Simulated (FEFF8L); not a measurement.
# Se: extended fine structure at the K edge

Selenium (Se), trigonal, space group P3₂21 (No. 154), with a = 4.355 Å and c = 4.949 Å. The EXAFS of the Se atoms was computed with FEFF from the structure: scattering paths within 4.8 Å, amplitude factor 0.9. Left: the oscillations, weighted by k². Right: the size of their Fourier transform over k from 3 to 14.5 1/Å. Ticks at the foot mark the neighbours' distances.

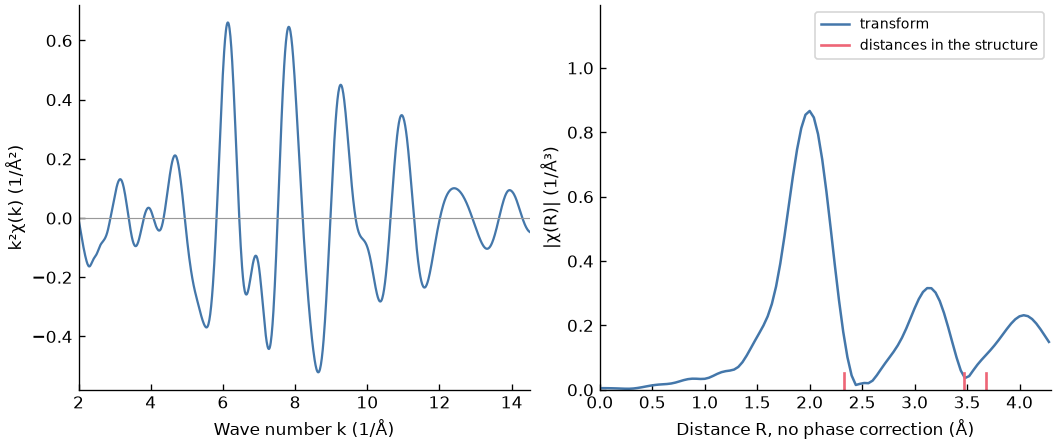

The transform's highest peak stands at 1.99 Å, 0.33 Å short of the nearest shell (two Se at 2.32 Å): without a phase correction peaks appear at too small a distance. Farther out follow four Se at 3.47 Å and two Se at 3.68 Å. Thermal motion is put in for 150 K by a Debye model, whose Debye temperature of 200 K is assumed. As all pairs share one Debye temperature, stiff bonds come out too soft and soft ones too stiff.

Measured cost of this study's runs, whether or not they are used above (FEFF8L, Se, core hole full), all on 1 thread of Intel Xeon Platinum 8488C (Sapphire Rapids), shared host:

| run | wall time |
| --- | --- |
| EXAFS paths | 3.1 s |
| EXAFS from stored paths | 0.05 s |

Each time is that of one step. Some steps read the files of earlier runs, which need not all be listed here.
